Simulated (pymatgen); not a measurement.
# X-ray and neutron powder patterns of V₂O₅

V₂O₅ (space group P2₁/m, No. 11), with a = 6.285 Å, b = 3.572 Å, c = 7.114 Å and β = 90.1°. The two patterns below are simulations from the same structure, for X-rays of 0.6887 Å and neutrons of 1.5402 Å (without magnetic scattering). The axis Q = 4π sin θ/λ doesn’t depend on the wavelength, so lines of the same planes stand at the same place.

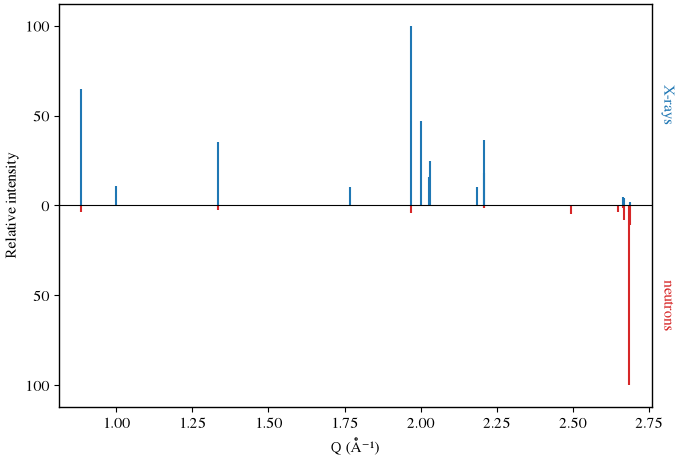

In the range that both cover, (011) (d = 3.192 Å) is the strongest line with X-rays and (112̄) (d = 2.340 Å) with neutrons. (011) goes from 100 % with X-rays to 4 % with neutrons. X-rays scatter from electrons, so V with 23 of them outweighs O with 8, and the atoms' scattering falls off towards high Q. Neutrons scatter from nuclei, without such a fall-off, and with scattering lengths that have nothing to do with the number of electrons: −0.4 fm for V and 5.8 fm for O. The negative sign of V means a phase opposite to that of the other nuclei. The X-ray pattern was computed with B factors of 0.3 to 0.4 Å², the neutron pattern with B factors of 0.4 to 0.6 Å². Both patterns are scaled to their strongest line in the range shown; lines under about 2 % are missing.

Run times and hardware (pymatgen, V2O5), all on 1 thread of Intel Xeon 6975P-C (Granite Rapids), shared host:

| run | wall time |
| --- | --- |
| X-ray powder pattern | 0.92 s |
| neutron powder pattern | 1 s |
